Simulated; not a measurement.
# A hop: Na_i in LaBr₃

A Na interstitial in LaBr₃ (P6₃/m), in a supercell of 72 atoms with charge +1. A path for a Na atom between two relaxed sites was found by the nudged elastic band method with five images, the highest of which climbs to the saddle (PBEsol). Points are images; the line only guides the eye.

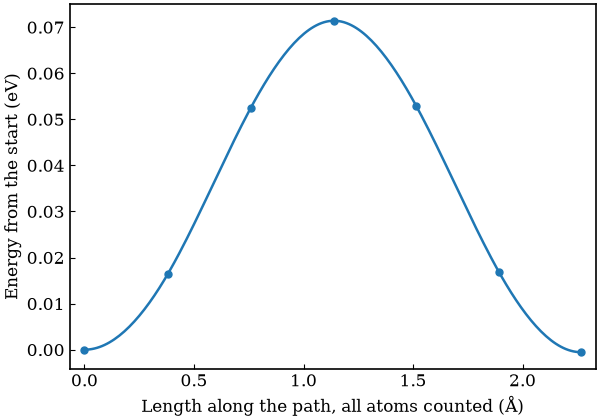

The barrier is 0.07 eV, the same both ways to within 0.01 eV. At the highest image the moving Na atom is 2.83 Å from its nearest neighbour, a Br atom, against 2.99 Å at the start. With an assumed attempt frequency of 10¹³ per second, that means about 6.3 × 10¹¹ hops per second at 300 K. No image-charge correction is applied; it largely cancels along a path at fixed charge. The host's structure is taken as given; whether LaBr₃ has it at room conditions isn't tested.

Unless a measurement is named, the values are calculated.

Measured cost: 17 min on 4 threads of Arm Neoverse V2, shared host (nudged elastic band, PBEsol, NaLa18Br54, 73 atoms, charge +1, k-mesh 1×1×1, cutoff 420 eV).
